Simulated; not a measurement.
# Run report: CoSi₂, geometry relaxation (part 1 of 2)

CoSi₂ (6 atoms in the cell), computed with DFT PBEsol, scalar-relativistic, plane waves, PAW, no spin polarisation.

The structure was made by swapping elements on the sites of another compound; it need not be a known phase. It belongs to a series of runs on one base structure; here: Sn -> Si on all its sites, cell and atoms relaxed.

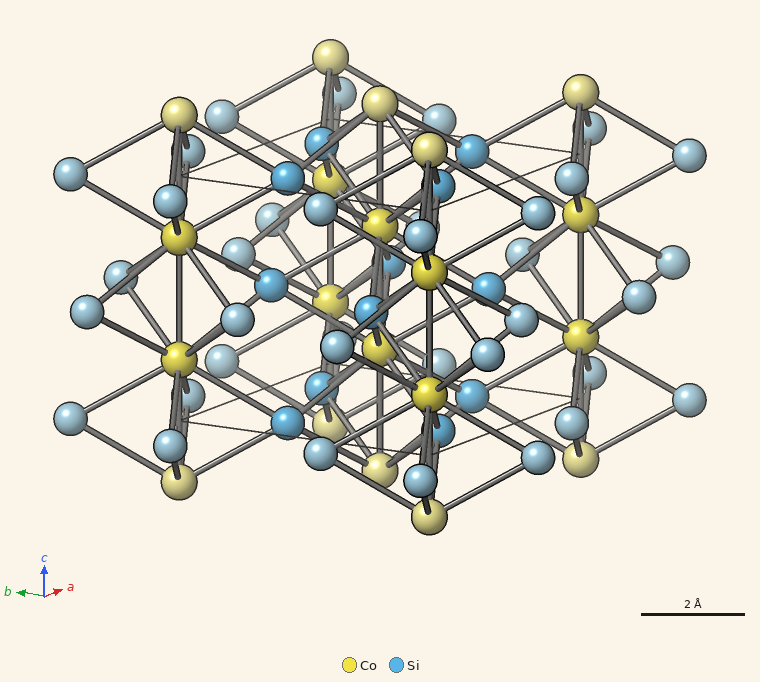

**Figure 1.** The input geometry (ball-and-stick view of the cell 2 times as large as that of the calculation, set on its symmetry axes, seen at an oblique angle; neighbours outside the cell are drawn fainter). An atom can appear more than once, as a periodic image.

### The input
```yaml
crystal:
  lattice:
    - [-2.8425217955, 2.8425217955, 2.4432498133]
    - [2.8425217955, -2.8425217955, 2.4432498133]
    - [2.8425217955, 2.8425217955, -2.4432498133]
  atoms:
    - { symbol: Co, position: [0.25, 0.25, 0.0] }
    - { symbol: Co, position: [0.75, 0.75, 0.0] }
    - { symbol: Si, position: [0.6663276326, 0.1663276326, 0.8326552652] }
    - { symbol: Si, position: [0.1663276326, 0.3336723674, 0.5] }
    - { symbol: Si, position: [0.3336723674, 0.8336723674, 0.1673447348] }
    - { symbol: Si, position: [0.8336723674, 0.6663276326, 0.5] }
basis:
  ecutwfc: 420
kpoints:
  mp_grid: { grid: [6, 6, 6] }
hamiltonian:
  xc: pbesol
scf:
  occupations: { method: gaussian, width: 0.1 }
output:
  forces: true
  stress: true
  eigenvalues: true
relax:
  adjacent_minimum: "off"
  f_tol: 0.05
  max_steps: 60
  cell: { stress_tol: 0.5 }
```

Machine: 1 thread of Arm Neoverse V1, 24 GiB of memory available, shared host.

Launch command:
```bash
dft run input.yaml --threads 1 --pin off --max-ram 2560MiB --backend cpu --events-out ev --progress --plain --runs-dir out
```

### The program's output
```
Engine: dft, aarch64-unknown-linux-gnu
Pseudopotentials: kind: paw
Pseudopotential: Co, paw, valence charge 17, recommended cutoff 420 eV (normal), Co.paw
Pseudopotential: Si, paw, valence charge 4, recommended cutoff 420 eV (normal), Si.paw
Functional definition: PBEsol
  exchange = pbesol_x
  correlation = pbesol_c
Crystal: 6 atoms, lattice volume = 78.965 Å³
Basis set: ecut = 420 eV, 1545 PW (Γ), exchange–correlation on 64×64×64 points (8 copies of the dense FFT grid, shifted against one another)
Bands: 31, of which v1, the nominal top of the filled ones, is band 25 counted from 1 (24 counted from 0)
Symmetry: 16 space group operations
Space group: I4/mcm (ITA 140), of the structure as read, at distance tolerance 4.3e-5 Å
k-points: 30 of 216
Non-local potential: Co, projectors of the file, l = 0: 3, l = 1: 2, l = 2: 3, l = 3: 1
Non-local potential: Si, projectors of the file, l = 0: 2, l = 1: 2, l = 2: 2
PAW form: soft (Blöchl's): semilocal exchange-correlation on the pseudo side does not see the compensation charge
PAW frozen core: Co, regenerated for the run's functional, and the local potential with it (the file was generated under x = pbe(κ = 0.804, μ = 0.2195149727645171), c = pbe(β = 0.06672455060314922))
PAW frozen core: Si, regenerated for the run's functional, and the local potential with it (the file was generated under x = pbe(κ = 0.804, μ = 0.2195149727645171), c = pbe(β = 0.06672455060314922))
PAW one-centre angular grid: Co, 590 points (default); XC on 64 Gauss nodes
PAW one-centre angular grid: Si, 110 points (default); XC on 64 Gauss nodes
Initial density: superposition of atomic densities (neutral atoms: chi_scale 0, normalization atom), corrected by the library's trained network
Initial wavefunctions: pseudopotential atomic-orbital guess
Functional: x = pbesol(κ = 0.804, μ = 0.12345679012345678), c = pbesol(β = 0.046)
SCF iter   1: F=—  HF=-12674.296169 eV  |F-HF|=—  |Δ(HF+E_count)|=         —  Δρ=1.03e-2  dr2=4.02e-2  ethr=1.77e-3  ⟨swp⟩=6.6  Hψ=4116  notcnv=0
preconditioner: auto → Kerker (q_TF=auto, 2.528 Å⁻¹)  [metal: Δε(μ)=0.102 eV  Ē_g=6.409 eV  σ=0.100 eV  W_gap=0.43  n_scr=16 (ndim 8)  ℏωp=24.4 eV  f_vac=0.000  D(μ)=2.01/eV (n_scr^D=12)]
SCF iter   2: F=—  HF=-12674.290982 eV  |F-HF|=—  |Δ(HF+E_count)|=   5.19e-3  Δρ=3.15e-3  dr2=3.29e-3  ethr=8.04e-5  ⟨swp⟩=2.7  Hψ=1687  notcnv=0  defer=7
preconditioner: auto → none  [insulator: Δε(μ)=0.127 eV  Ē_g=6.408 eV  σ=0.100 eV  W_gap=0.52  n_scr=16 (ndim 8)  ℏωp=24.4 eV  f_vac=0.000  D(μ)=1.97/eV (n_scr^D=12)  ε∞_Penn≈15.5]
SCF iter   3: F=—  HF=-12674.290634 eV  |F-HF|=—  |Δ(HF+E_count)|=   3.48e-4  Δρ=6.78e-4  dr2=1.83e-4  ethr=6.57e-6  ⟨swp⟩=2.4  Hψ=1518  notcnv=0  defer=7
SCF iter   4: F=—  HF=-12674.290633 eV  |F-HF|=—  |Δ(HF+E_count)|=   3.43e-7  Δρ=1.43e-4  dr2=7.58e-6  ethr=3.65e-7  ⟨swp⟩=2.2  Hψ=1215  notcnv=0  defer=7
SCF iter   5: F=—  HF=-12674.290637 eV  |F-HF|=—  |Δ(HF+E_count)|=   3.03e-6  Δρ=1.63e-5  dr2=6.90e-8  ethr=1.52e-8  ⟨swp⟩=2.6  Hψ=1573  notcnv=0  defer=7
SCF iter   6: F=-12674.290637 eV  HF=-12674.290637 eV  |F-HF|=6.04e-9  |Δ(HF+E_count)|=   1.71e-8  Δρ=4.30e-6  dr2=1.05e-8  ethr=1.38e-10  ⟨swp⟩=6.4  Hψ=3919  notcnv=0
SCF 1 converged in 6 iterations: F = -12674.290637 eV  dr2 = 1.05e-8
  greatest PAW one-centre occupation: 1.000 electrons in one spin orbital (limit 2), on the Co atom at site 1 (counted from 0), in its partial waves of l = 1
relax step   1: F+E_penalty+E_count = -12674.29063651 eV  Δ(F+E_penalty+E_count) = +0.000e0 eV  max|allowed force component| = 2.999e-1 eV/Å  Δτ_max = 0.0000 Å  P = -16.158 GPa  Ω = 78.965 Å³  (6 SCF iters, dr2 threshold 1.00e-7 eV, accepted)
Crystal: 6 atoms, lattice volume = 72.198 Å³
Basis set: ecut = 420 eV, 1393 PW (Γ), exchange–correlation on 64×64×64 points (8 copies of the dense FFT grid, shifted against one another)
Initial density: handed on by an earlier stage of this run
Initial wavefunctions: those handed on with the density
iter 1 solved again at ethr=2.41e-4 eV; its pass at ethr=3.10e-3 eV (dr2=1.21e-1 eV) is discarded
SCF iter   1: F=—  HF=-12674.865084 eV  |F-HF|=—  |Δ(HF+E_count)|=         —  Δρ=1.60e-2  dr2=1.21e-1  ethr=2.41e-4  ⟨swp⟩=1.0  Hψ=5583  notcnv=0
preconditioner: auto → Kerker (q_TF=auto, 2.566 Å⁻¹)  [metal: Δε(μ)=0.022 eV  Ē_g=6.926 eV  σ=0.100 eV  W_gap=0.12  n_scr=16 (ndim 8)  ℏωp=25.5 eV  f_vac=0.000  D(μ)=1.83/eV (n_scr^D=12)]
SCF iter   2: F=—  HF=-12674.847777 eV  |F-HF|=—  |Δ(HF+E_count)|=   1.73e-2  Δρ=5.81e-3  dr2=1.74e-2  ethr=2.41e-4  ⟨swp⟩=1.9  Hψ=1013  notcnv=0
SCF iter   3: F=—  HF=-12674.842965 eV  |F-HF|=—  |Δ(HF+E_count)|=   4.81e-3  Δρ=1.61e-3  dr2=1.63e-3  ethr=3.47e-5  ⟨swp⟩=2.3  Hψ=1353  notcnv=0
SCF iter   4: F=—  HF=-12674.842467 eV  |F-HF|=—  |Δ(HF+E_count)|=   4.98e-4  Δρ=8.11e-4  dr2=4.80e-4  ethr=3.25e-6  ⟨swp⟩=2.0  Hψ=1384  notcnv=0
SCF iter   5: F=—  HF=-12674.842453 eV  |F-HF|=—  |Δ(HF+E_count)|=   1.39e-5  Δρ=1.12e-4  dr2=4.80e-6  ethr=9.60e-7  ⟨swp⟩=1.9  Hψ=1049  notcnv=0
SCF iter   6: F=—  HF=-12674.842453 eV  |F-HF|=—  |Δ(HF+E_count)|=   1.87e-8  Δρ=3.25e-5  dr2=6.48e-7  ethr=1.20e-9  ⟨swp⟩=6.3  Hψ=4172  notcnv=0
SCF iter   7: F=-12674.842453 eV  HF=-12674.842453 eV  |F-HF|=8.07e-8  |Δ(HF+E_count)|=   8.36e-8  Δρ=1.33e-5  dr2=1.31e-7  ethr=1.20e-9  ⟨swp⟩=5.0  Hψ=3398  notcnv=0
SCF 2 converged in 7 iterations: F = -12674.842453 eV  dr2 = 1.31e-7
  greatest PAW one-centre occupation: 1.001 electrons in one spin orbital (limit 2), on the Co atom at site 1 (counted from 0), in its partial waves of l = 1
relax step   2: F+E_penalty+E_count = -12674.84245275 eV  Δ(F+E_penalty+E_count) = -5.518e-1 eV  max|allowed force component| = 6.872e-2 eV/Å  Δτ_max = 0.0730 Å  P = -3.372 GPa  Ω = 72.198 Å³  energy of the carried Pulay correction = +3.061e-3 eV  (7 SCF iters, dr2 threshold 6.00e-7 eV, accepted)
Crystal: 6 atoms, lattice volume = 70.852 Å³
Basis set: ecut = 420 eV, 1385 PW (Γ), exchange–correlation on 64×64×64 points (8 copies of the dense FFT grid, shifted against one another)
iter 1 solved again at ethr=2.98e-6 eV; its pass at ethr=3.10e-3 eV (dr2=1.49e-3 eV) is discarded
SCF iter   1: F=—  HF=-12674.858148 eV  |F-HF|=—  |Δ(HF+E_count)|=         —  Δρ=1.61e-3  dr2=1.53e-3  ethr=2.98e-6  ⟨swp⟩=1.6  Hψ=4993  notcnv=0
preconditioner: auto → Kerker (q_TF=auto, 2.574 Å⁻¹)  [metal: Δε(μ)=0.046 eV  Ē_g=7.049 eV  σ=0.100 eV  W_gap=0.26  n_scr=16 (ndim 8)  ℏωp=25.7 eV  f_vac=0.000  D(μ)=2.04/eV (n_scr^D=12)]
SCF iter   2: F=—  HF=-12674.857820 eV  |F-HF|=—  |Δ(HF+E_count)|=   3.28e-4  Δρ=8.69e-4  dr2=8.10e-4  ethr=2.98e-6  ⟨swp⟩=1.9  Hψ=1206  notcnv=0
SCF iter   3: F=—  HF=-12674.857650 eV  |F-HF|=—  |Δ(HF+E_count)|=   1.71e-4  Δρ=4.50e-4  dr2=2.69e-4  ethr=1.62e-6  ⟨swp⟩=1.4  Hψ=1120  notcnv=0
SCF iter   4: F=—  HF=-12674.857606 eV  |F-HF|=—  |Δ(HF+E_count)|=   4.34e-5  Δρ=1.95e-4  dr2=3.28e-5  ethr=5.37e-7  ⟨swp⟩=2.4  Hψ=1449  notcnv=0
SCF iter   5: F=—  HF=-12674.857599 eV  |F-HF|=—  |Δ(HF+E_count)|=   7.58e-6  Δρ=3.41e-5  dr2=7.05e-7  ethr=6.57e-8  ⟨swp⟩=2.3  Hψ=1299  notcnv=0
SCF iter   6: F=-12674.857598 eV  HF=-12674.857598 eV  |F-HF|=3.28e-8  |Δ(HF+E_count)|=   2.96e-7  Δρ=7.81e-6  dr2=4.36e-8  ethr=1.20e-9  ⟨swp⟩=5.2  Hψ=4041  notcnv=0
SCF 3 converged in 6 iterations: F = -12674.857598 eV  dr2 = 4.36e-8
relax step   3: F+E_penalty+E_count = -12674.85759831 eV  Δ(F+E_penalty+E_count) = -1.515e-2 eV  max|allowed force component| = 4.713e-2 eV/Å  Δτ_max = 0.0029 Å  P = +0.221 GPa  Ω = 70.852 Å³  energy of the carried Pulay correction = +3.703e-3 eV  (6 SCF iters, dr2 threshold 6.00e-7 eV, accepted)
Initial wavefunctions: pseudopotential atomic-orbital guess (no wavefunctions were taken with the density)
iter 1 solved again at ethr=6.53e-7 eV; its pass at ethr=3.10e-3 eV (dr2=3.27e-4 eV) is discarded
SCF iter   1: F=—  HF=-12674.855413 eV  |F-HF|=—  |Δ(HF+E_count)|=         —  Δρ=3.42e-4  dr2=1.05e-5  ethr=6.53e-7  ⟨swp⟩=3.0  Hψ=6329  notcnv=0
preconditioner: auto → Kerker (q_TF=auto, 2.574 Å⁻¹)  [metal: Δε(μ)=0.043 eV  Ē_g=7.044 eV  σ=0.100 eV  W_gap=0.24  n_scr=16 (ndim 8)  ℏωp=25.7 eV  f_vac=0.000  D(μ)=2.05/eV (n_scr^D=12)]
SCF iter   2: F=—  HF=-12674.855425 eV  |F-HF|=—  |Δ(HF+E_count)|=   1.18e-5  Δρ=1.87e-4  dr2=3.99e-6  ethr=2.09e-8  ⟨swp⟩=1.2  Hψ=936  notcnv=0
SCF iter   3: F=—  HF=-12674.855415 eV  |F-HF|=—  |Δ(HF+E_count)|=   9.64e-6  Δρ=2.32e-5  dr2=1.00e-7  ethr=7.99e-9  ⟨swp⟩=2.0  Hψ=990  notcnv=0
SCF iter   4: F=—  HF=-12674.855415 eV  |F-HF|=—  |Δ(HF+E_count)|=   4.12e-8  Δρ=1.93e-6  dr2=1.52e-9  ethr=2.00e-10  ⟨swp⟩=2.0  Hψ=1678  notcnv=0
iter 5 did not close the SCF: its close was put off for the readings that it lacked (scf_convergence_deferred on its scf_iter line)
SCF iter   5: F=-12674.855415 eV  HF=-12674.855415 eV  |F-HF|=2.46e-9  |Δ(HF+E_count)|=   1.81e-9  Δρ=2.48e-6  dr2=3.50e-9  ethr=3.04e-12  ⟨swp⟩=2.0  Hψ=1681  notcnv=0
SCF iter   6: F=-12674.855415 eV  HF=-12674.855415 eV  |F-HF|=1.27e-11  |Δ(HF+E_count)|=  3.35e-10  Δρ=1.64e-7  dr2=1.28e-11  ethr=3.04e-12  ⟨swp⟩=2.1  Hψ=2923  notcnv=0
SCF 4 converged in 6 iterations: F = -12674.855415 eV  dr2 = 1.28e-11
relax step   4: F+E_penalty+E_count = -12674.85541491 eV  Δ(F+E_penalty+E_count) = +2.183e-3 eV  max|allowed force component| = 4.706e-2 eV/Å  Δτ_max = 0.0000 Å  P = +0.178 GPa  Ω = 70.852 Å³  stress off target by 3.65e-1 GPa  SCF on the basis re-selected at this cell (its energy is not comparable with the rows above)  (6 SCF iters)
```

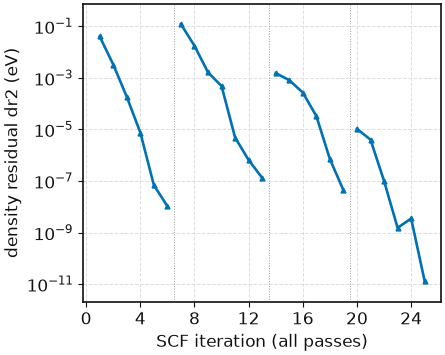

**Figure 2.** Convergence of the self-consistent field: density residual dr2 against the SCF iteration. The dotted lines part the SCF passes of the relaxation: geometry steps, rejected trials and re-solves on a re-selected basis. The passes take 6, 7, 6 and 6 iterations.

Cost: the PBEsol cell relaxation behind this (6 atoms in its input) took 21 s of wall time on one thread of Arm Neoverse V1. The machine was shared with other jobs. The program was a development build.
